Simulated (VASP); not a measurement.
# Neighbours in Ba₂CaTeO₆, shell by shell

Ba₂CaTeO₆, cubic, space group Fm3̄m (No. 225); a = 8.408 Å. Cell and atoms were relaxed with r²SCAN with D4 dispersion in VASP.

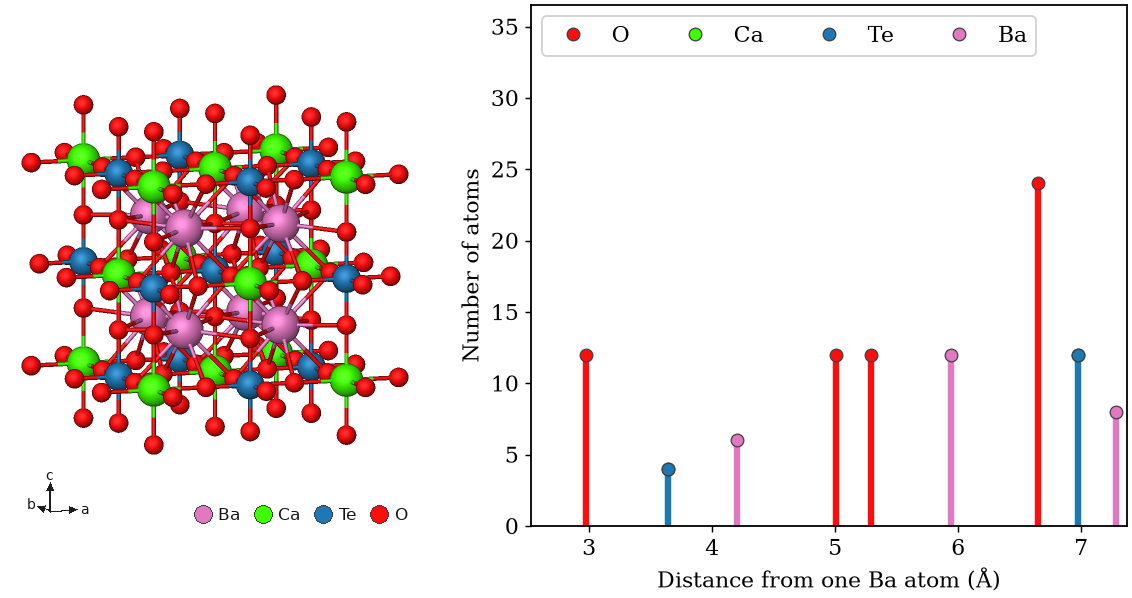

Counting outward from one Ba, the atoms come in shells: 12 O at 2.98 Å, 4 Ca at 3.64 Å, 4 Te at 3.64 Å and 6 Ba at 4.20 Å. A pair distribution function has its peaks at these distances, each broadened by the atoms' motion. The nearest other Ba atoms lie 4.20 Å away, 1.41 times as far as the first shell.

```
distance (Å)  element  atoms
       2.978        O     12
       3.641       Ca      4
       3.641       Te      4
       4.204       Ba      6
       5.007        O     12
       5.293        O     12
       5.945       Ba     12
       6.649        O     24
       6.972       Ca     12
       6.972       Te     12
       7.282       Ba      8
```

Run time: 3.6 min on 8 MPI ranks of Intel Xeon 6975P-C (Granite Rapids), shared host (VASP, cell relaxation, r2SCAN+D4, Ba2CaTeO6, 10 atoms, k-mesh 5×5×5, cutoff 560 eV).
